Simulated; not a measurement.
**Run report: Si₁₄H₂₂ (charge −1), single-point calculation**

The run: single-point calculation of Si₁₄H₂₂ (Si14H24 off disc), charge −1, multiplicity 2. Method and program: UHF/def2-TZVP.

The geometry comes from this level: PBE-D4/def2-SVP.

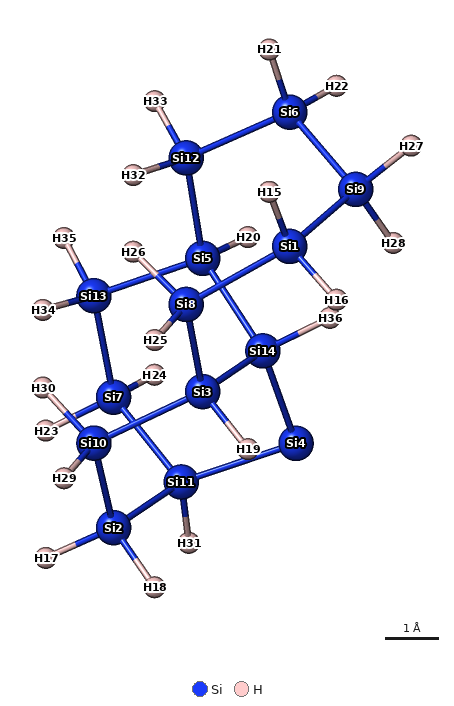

*The structure as given in the input (ball-and-stick view, seen at an oblique angle; atoms are numbered from 1 in the order of the input).*

Bond lengths as drawn: H–Si 1.50 to 1.51 Å and Si–Si 2.35 to 2.38 Å.

The input
```yaml
crystal:
  periodic: [false, false, false]
  atoms:
    - {symbol: Si, position_ang: [-4.106130, 1.303861, 0.176987]}
    - {symbol: Si, position_ang: [1.432466, -4.150609, 0.077152]}
    - {symbol: Si, position_ang: [-1.285753, -1.492247, 0.187414]}
    - {symbol: Si, position_ang: [1.466758, -1.462427, 3.025275]}
    - {symbol: Si, position_ang: [1.491251, 1.287956, 0.188329]}
    - {symbol: Si, position_ang: [-1.309318, 4.104615, 0.177645]}
    - {symbol: Si, position_ang: [4.151975, -1.428049, 0.076283]}
    - {symbol: Si, position_ang: [-2.826092, -0.230435, -1.069179]}
    - {symbol: Si, position_ang: [-2.917732, 2.913664, 1.419635]}
    - {symbol: Si, position_ang: [-0.114524, -2.957453, -1.226258]}
    - {symbol: Si, position_ang: [2.724227, -2.721028, 1.446839]}
    - {symbol: Si, position_ang: [0.227707, 2.827209, -1.067873]}
    - {symbol: Si, position_ang: [2.956798, 0.118178, -1.226202]}
    - {symbol: Si, position_ang: [0.177313, -0.177116, 1.493401]}
    - {symbol: H, position_ang: [-5.009957, 2.037780, -0.784229]}
    - {symbol: H, position_ang: [-4.984001, 0.520641, 1.121920]}
    - {symbol: H, position_ang: [2.353389, -5.003535, -0.761855]}
    - {symbol: H, position_ang: [0.643309, -5.071986, 0.975244]}
    - {symbol: H, position_ang: [-2.073252, -2.349006, 1.153678]}
    - {symbol: H, position_ang: [2.347447, 2.075849, 1.154754]}
    - {symbol: H, position_ang: [-2.044359, 5.006984, -0.784099]}
    - {symbol: H, position_ang: [-0.528062, 4.984055, 1.122737]}
    - {symbol: H, position_ang: [5.004983, -2.348329, -0.763350]}
    - {symbol: H, position_ang: [5.073393, -0.638313, 0.973816]}
    - {symbol: H, position_ang: [-3.779745, -1.202829, -1.723045]}
    - {symbol: H, position_ang: [-2.083929, 0.484745, -2.166668]}
    - {symbol: H, position_ang: [-3.925808, 3.920252, 1.921838]}
    - {symbol: H, position_ang: [-2.275302, 2.271814, 2.619517]}
    - {symbol: H, position_ang: [-1.094158, -3.913776, -1.860482]}
    - {symbol: H, position_ang: [0.569995, -2.185847, -2.322276]}
    - {symbol: H, position_ang: [3.651627, -3.646922, 2.206305]}
    - {symbol: H, position_ang: [-0.485754, 2.084331, -2.166005]}
    - {symbol: H, position_ang: [1.199031, 3.782517, -1.720910]}
    - {symbol: H, position_ang: [2.184944, -0.566853, -2.321731]}
    - {symbol: H, position_ang: [3.911955, 1.098562, -1.861009]}
    - {symbol: H, position_ang: [-0.724692, 0.723746, 2.306431]}
basis:
  gaussian: {orbitals: def2-TZVP, fitting: {mean_field: def2-universal-jkfit}, initial_orbitals: start.molden}
total_charge: -1
magnetization: {spin_polarized: true, initial_magnetization: 1}
hamiltonian: {xc: hf}
scf: {omitted_lower_state_checks: [starts]}
output: {orbitals: {seedname: orbitals}}
```

Run on 2 CPU threads, shared host.

Run as:
```bash
dft run in.yaml --threads 2 --pin off --events-out ev --progress --plain --max-ram 22528MiB --backend cuda --devices 0, --max-vram 18GiB
```

The program's output
```
Functional definition: HF
  name "HF"
  cite "Fock, Z. Phys. 61, 126 (1930) doi:10.1007/BF01340294"
  parent pbe
  exchange = exact_x
  correlation = 0
these checks for a lower state are left out or cut short: starts
2188 factors; integrals over basis functions are off by at most 6.1e-1 eV
mean field evaluation 1: about -110421.5402 eV, gradient 4.6e1 eV
mean field evaluation 2: about -110424.7889 eV, gradient 3.7e0 eV
mean field evaluation 4: about -110425.0356 eV, gradient 1.6e-3 eV
mean field -110425.03558649 eV, -4058.0452090261 hartree, gradient 1.8e-5 eV, S^2 0.771419; 0 other end points of the search recorded, 0 dependent functions left out
reference -110425.03558649 eV, -4058.0452090261 hartree; 110, 109 occupied and 540, 541 virtual orbitals, 2188 factors
Total energy: -110425.03558649 eV, -4058.0452090261 hartree
Checks for a lower state left out: starts
```

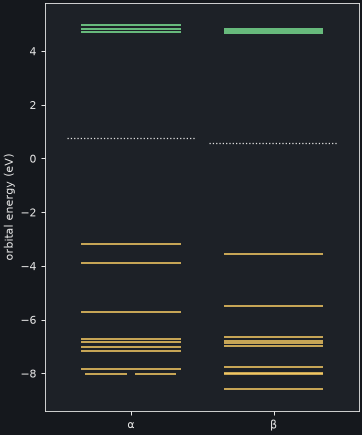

*Orbital energies near the frontier for α and β spins; the dotted line parts filled from empty levels, and levels within 0.02 eV of each other stand side by side.*

α: highest filled −3.20 eV, lowest empty 4.71 eV, 7.91 eV apart; β: highest filled −3.56 eV, lowest empty 4.68 eV, 8.24 eV apart.

Results in brief

```tsv
quantity	value
outcome	converged
total energy	−110425.0356 eV
⟨S²⟩	0.771
SCF solution under orbital rotations	stable
HOMO (either spin)	−3.20 eV
LUMO (either spin)	4.68 eV
wall time	7 s (CPU time 7.9 s)
peak memory	1.1 GiB
```

Hardware: one NVIDIA H100 GPU, with 2 threads of AMD EPYC 7R13. The machine and GPU were shared, and the program was a development build.
